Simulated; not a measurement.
# CH4BNS: single points with varied inputs

How do the results and run time of CH4BNS respond when the settings are drawn wide?

Program: an electronic-structure code, Gaussian basis. Level of theory: the settings change from run to run. These are calculated values, not measurements.

## (1) The geometry

An earlier PBE0-D4 in a triple-zeta def2 set relaxation fixed the geometry.

8 atoms, charge 0, spin multiplicity 1.

Atoms are counted from 1 here; the program's logs count them from 0.

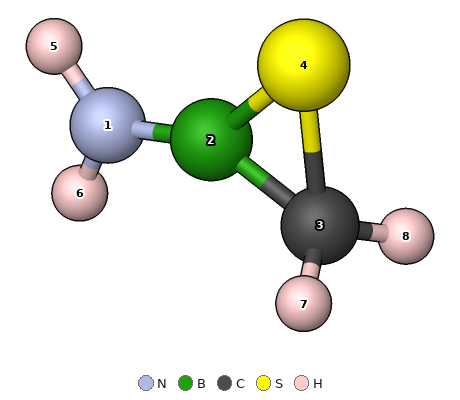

The structure; nitrogen light blue, boron green, carbon dark grey, sulfur yellow, hydrogen pink; atoms are numbered from 1 in the order of the file.

## (2) BLYP/cc-pVTZ-DK

Set apart from the defaults: D4 dispersion, high accuracy.

Input file in.yaml:

```yaml
crystal:
  periodic: [false, false, false]
  atoms:
    - {symbol: N, position_ang: [-0.502024, 1.402059, -0.174136]}
    - {symbol: B, position_ang: [-0.174969, 0.063775, -0.253052]}
    - {symbol: C, position_ang: [0.580378, -1.110057, 0.370835]}
    - {symbol: S, position_ang: [-0.392926, -1.414875, -1.197379]}
    - {symbol: H, position_ang: [-1.088451, 1.862181, -0.848229]}
    - {symbol: H, position_ang: [-0.171832, 1.997568, 0.564809]}
    - {symbol: H, position_ang: [1.653931, -1.220535, 0.245351]}
    - {symbol: H, position_ang: [0.188094, -1.637215, 1.236101]}
basis:
  gaussian: {orbitals: cc-pVTZ-DK}
hamiltonian: {xc: {name: BLYP}, dispersion: d4}
accuracy: high
```

Launch:

```
dft run in.yaml --threads 2 --pin off --events-out ev --progress --plain --max-ram 4352MiB
```

Output:

```text
Functional definition: BLYP
  name "BLYP"
  cite "Becke, Phys. Rev. A 38, 3098 (1988) doi:10.1103/PhysRevA.38.3098"
  cite "Lee, Yang & Parr, Phys. Rev. B 37, 785 (1988) doi:10.1103/PhysRevB.37.785"
  parameter beta = 0.0042
  parameter a = 0.04918
  parameter b = 0.132
  parameter c = 0.2533
  parameter d = 0.349
  exchange = b88_x(beta = beta)
  correlation = lyp_c(a = a, b = b, c = c, d = d)
3139 factors; integrals over basis functions are off by at most 3.2e-9 eV
mean field evaluation 1: about -14118.1327 eV, gradient 9.3e1 eV
mean field evaluation 2: about -14060.9819 eV, gradient 1.6e2 eV
mean field evaluation 4: about -14135.4177 eV, gradient 2.0e1 eV
mean field evaluation 8: about -14136.4951 eV, gradient 5.9e-1 eV
mean field evaluation 16: about -14136.4959 eV, gradient 1.4e-5 eV
mean field -14136.49585595 eV, -519.5066406453 hartree, gradient 4.0e-8 eV, S^2 0.000000; 0 other end points of the search recorded, 0 dependent functions left out
reference -14136.49590910 eV, -519.5066425983 hartree; 19, 19 occupied and 161, 161 virtual orbitals, 3139 factors
Total energy: -14136.83181423 eV, -519.5189868842 hartree
Relativity: scalar
```

It took 12 s on 2 threads of Arm Neoverse V1, shared host; peak memory 0.72 GiB.

## (3) rPW86-PBE/def2-SVP

This run has atoms shaken by 0.03 Å, the search for lower states set to light.

Input file in.yaml:

```yaml
crystal:
  periodic: [false, false, false]
  atoms:
    - {symbol: N, position_ang: [-0.520289, 1.402819, -0.176450]}
    - {symbol: B, position_ang: [-0.175660, 0.013738, -0.273377]}
    - {symbol: C, position_ang: [0.536624, -1.169320, 0.341822]}
    - {symbol: S, position_ang: [-0.395122, -1.401672, -1.164178]}
    - {symbol: H, position_ang: [-1.096940, 1.886105, -0.851321]}
    - {symbol: H, position_ang: [-0.204918, 2.039205, 0.560807]}
    - {symbol: H, position_ang: [1.686434, -1.220949, 0.261410]}
    - {symbol: H, position_ang: [0.207637, -1.608742, 1.148074]}
basis:
  gaussian: {orbitals: def2-SVP}
hamiltonian: {xc: {name: rPW86-PBE}}
scf: {lower_state_search: light}
```

Launched as before.

Output:

```text
Functional definition: rPW86-PBE
  name "rPW86-PBE"
  cite "Murray, Lee & Langreth, J. Chem. Theory Comput. 5, 2754 (2009) doi:10.1021/ct900365q"
  cite "Perdew, Burke & Ernzerhof, Phys. Rev. Lett. 77, 3865 (1996) doi:10.1103/PhysRevLett.77.3865"
  parent pbe
  exchange = rpw86_x
  correlation = pbe_c
921 factors; their error is unknown
mean field evaluation 1: about -14100.4080 eV, gradient 8.1e1 eV
mean field evaluation 2: about -14060.0404 eV, gradient 1.4e2 eV
mean field evaluation 4: about -14114.9898 eV, gradient 1.6e1 eV
mean field evaluation 8: about -14115.6160 eV, gradient 9.0e-2 eV
mean field evaluation 16: about -14115.5728 eV, gradient 3.2e-5 eV
mean field -14115.57280083 eV, -518.7377325515 hartree, gradient 3.2e-5 eV, S^2 0.000000; 0 other end points of the search recorded, 0 dependent functions left out
reference -14115.57288672 eV, -518.7377357080 hartree; 19, 19 occupied and 61, 61 virtual orbitals, 921 factors
Total energy: -14115.57288672 eV, -518.7377357080 hartree
```

It took 2.1 s on 2 threads of Arm Neoverse V1, shared host.

## (4) wPBEh/ANO-RCC-VTZP

Input file in.yaml:

```yaml
crystal:
  periodic: [false, false, false]
  atoms:
    - {symbol: N, position_ang: [-0.502024, 1.402059, -0.174136]}
    - {symbol: B, position_ang: [-0.174969, 0.063775, -0.253052]}
    - {symbol: C, position_ang: [0.580378, -1.110057, 0.370835]}
    - {symbol: S, position_ang: [-0.392926, -1.414875, -1.197379]}
    - {symbol: H, position_ang: [-1.088451, 1.862181, -0.848229]}
    - {symbol: H, position_ang: [-0.171832, 1.997568, 0.564809]}
    - {symbol: H, position_ang: [1.653931, -1.220535, 0.245351]}
    - {symbol: H, position_ang: [0.188094, -1.637215, 1.236101]}
basis:
  gaussian: {orbitals: ANO-RCC-VTZP}
hamiltonian: {xc: {name: wPBEh}}
output: {forces: true}
```

Same command.

Output (excerpt; [...] marks lines left out):

```text
Functional definition: wPBEh
  name "wPBEh"
  cite "Heyd, Scuseria & Ernzerhof, J. Chem. Phys. 118, 8207 (2003) doi:10.1063/1.1564060"
  cite "Krukau, Vydrov, Izmaylov & Scuseria, J. Chem. Phys. 125, 224106 (2006) doi:10.1063/1.2404663"
  cite "Heyd & Scuseria, J. Chem. Phys. 120, 7274 (2004) doi:10.1063/1.1668634"
  cite "Ernzerhof & Perdew, J. Chem. Phys. 109, 3313 (1998) doi:10.1063/1.476928"
  cite "Perdew, Burke & Ernzerhof, Phys. Rev. Lett. 77, 3865 (1996) doi:10.1103/PhysRevLett.77.3865"
  parent pbe
[...]
1318 factors; their error is unknown
94 factors; integrals over basis functions are off by at most 3.4e-6 eV
[...]
mean field -14131.20994041 eV, -519.3123868320 hartree, gradient 2.2e-5 eV, S^2 0.000000; 0 other end points of the search recorded, 0 dependent functions left out
[...]
reference -14131.21000165 eV, -519.3123890823 hartree; 19, 19 occupied and 161, 161 virtual orbitals, 1318 factors
Total energy: -14131.21000165 eV, -519.3123890823 hartree
Relativity: scalar
Atom 0 at    -0.502024     1.402059    -0.174136 Å, force    -0.015205     0.033683    -0.008287 eV/Å
Atom 1 at    -0.174969     0.063775    -0.253052 Å, force     0.028691     0.030530     0.055274 eV/Å
Atom 2 at     0.580378    -1.110057     0.370835 Å, force     0.039537     0.025805     0.069320 eV/Å
Atom 3 at    -0.392926    -1.414875    -1.197379 Å, force    -0.039715    -0.061121    -0.084452 eV/Å
Atom 4 at    -1.088451     1.862181    -0.848229 Å, force     0.033781    -0.017120     0.042738 eV/Å
Atom 5 at    -0.171832     1.997568     0.564809 Å, force    -0.019973    -0.027512    -0.041092 eV/Å
Atom 6 at     1.653931    -1.220535     0.245351 Å, force    -0.045298    -0.001172     0.004697 eV/Å
Atom 7 at     0.188094    -1.637215     1.236101 Å, force     0.018182     0.016907    -0.038199 eV/Å
Dipole moment:     0.029491     0.522984     0.263577 e Å
```

It took 11 s on 2 threads of Arm Neoverse V1, shared host; peak memory 0.55 GiB.

Largest force 0.112 eV/Å, dipole 2.82 D.

## (5) RPA/cc-pVDZ

Options: unrestricted orbitals, high accuracy.

Changes to in.yaml since step 4:

```diff
@@ -12,4 +12,6 @@
 basis:
-  gaussian: {orbitals: ANO-RCC-VTZP}
-hamiltonian: {xc: {name: wPBEh}}
-output: {forces: true}
+  gaussian: {orbitals: cc-pVDZ}
+magnetization: {spin_polarized: true, initial_magnetization: 0}
+hamiltonian: {xc: {name: PBE0}}
+correlation: {method: rpa}
+accuracy: high
```

The command is unchanged.

Output (excerpt; [...] marks lines left out):

```text
Functional definition: PBE0
  name "PBE0"
  cite "Adamo & Barone, J. Chem. Phys. 110, 6158 (1999) doi:10.1063/1.478522"
  cite "Perdew, Burke & Ernzerhof, Phys. Rev. Lett. 77, 3865 (1996) doi:10.1103/PhysRevLett.77.3865"
  parent pbe
[...]
1873 factors; integrals over basis functions are off by at most 4.1e-9 eV
[...]
mean field -14097.59810831 eV, -518.0771747852 hartree, gradient 2.5e-8 eV, S^2 0.000000; 0 other end points of the search recorded, 0 dependent functions left out
8 core orbitals not correlated: weight in the atoms' cores, before any rotation towards them, 1.000 or more for the frozen orbitals, at most 0.000 for the correlated occupied ones
reference -14065.51816990 eV, -516.8982587932 hartree; 11, 11 occupied and 61, 61 virtual orbitals, 1873 factors
Total energy: -14086.00659048 eV, -517.6511943619 hartree
```

Run time: 8.5 s. Hardware: 2 threads of Arm Neoverse V1, shared host.

⟨S²⟩ 0.000.

## (6) PBE0-DH/def2-SVP

Changes to in.yaml since step 5:

```diff
@@ -12,6 +12,4 @@
 basis:
-  gaussian: {orbitals: cc-pVDZ}
-magnetization: {spin_polarized: true, initial_magnetization: 0}
-hamiltonian: {xc: {name: PBE0}}
-correlation: {method: rpa}
-accuracy: high
+  gaussian: {orbitals: def2-SVP}
+hamiltonian: {xc: {name: PBE0-DH}}
+output: {forces: true}
```

Same command.

Output (excerpt; [...] marks lines left out):

```text
Functional definition: PBE0-DH
  name "PBE0-DH"
  cite "Brémond & Adamo, J. Chem. Phys. 135, 024106 (2011) doi:10.1063/1.3604569"
  cite "Perdew, Burke & Ernzerhof, Phys. Rev. Lett. 77, 3865 (1996) doi:10.1103/PhysRevLett.77.3865"
[...]
799 factors; integrals over basis functions are off by at most 1.2e-3 eV
[...]
mean field -14088.54195568 eV, -517.7443673147 hartree, gradient 3.2e-6 eV, S^2 0.000000; 0 other end points of the search recorded, 0 dependent functions left out
8 core orbitals not correlated: weight in the atoms' cores, before any rotation towards them, 1.000 or more for the frozen orbitals, at most 0.000 for the correlated occupied ones
reference -14088.54197061 eV, -517.7443678632 hartree; 11, 11 occupied and 61, 61 virtual orbitals, 799 factors
second order -17.52093647 eV of doubles, -0.00000000 eV of singles
[...]
Total energy: -14090.73208767 eV, -517.8248531805 hartree
Atom 0 at    -0.502024     1.402059    -0.174136 Å, force     0.006064    -0.062412    -0.017233 eV/Å
Atom 1 at    -0.174969     0.063775    -0.253052 Å, force    -0.023000     0.077094    -0.001617 eV/Å
Atom 2 at     0.580378    -1.110057     0.370835 Å, force    -0.107668     0.021668    -0.150215 eV/Å
Atom 3 at    -0.392926    -1.414875    -1.197379 Å, force    -0.008856    -0.016058    -0.019844 eV/Å
Atom 4 at    -1.088451     1.862181    -0.848229 Å, force    -0.066676     0.036891    -0.083171 eV/Å
Atom 5 at    -0.171832     1.997568     0.564809 Å, force     0.046354     0.051335     0.090195 eV/Å
Atom 6 at     1.653931    -1.220535     0.245351 Å, force     0.221352    -0.013212    -0.006703 eV/Å
Atom 7 at     0.188094    -1.637215     1.236101 Å, force    -0.067570    -0.095306     0.188589 eV/Å
Dipole moment:     0.018835     0.574088     0.269304 e Å
```

It took 3.7 s on 2 threads of Arm Neoverse V1, shared host.

Largest force 0.222 eV/Å, dipole 3.05 D.

(Continued in part 2 of 2.)
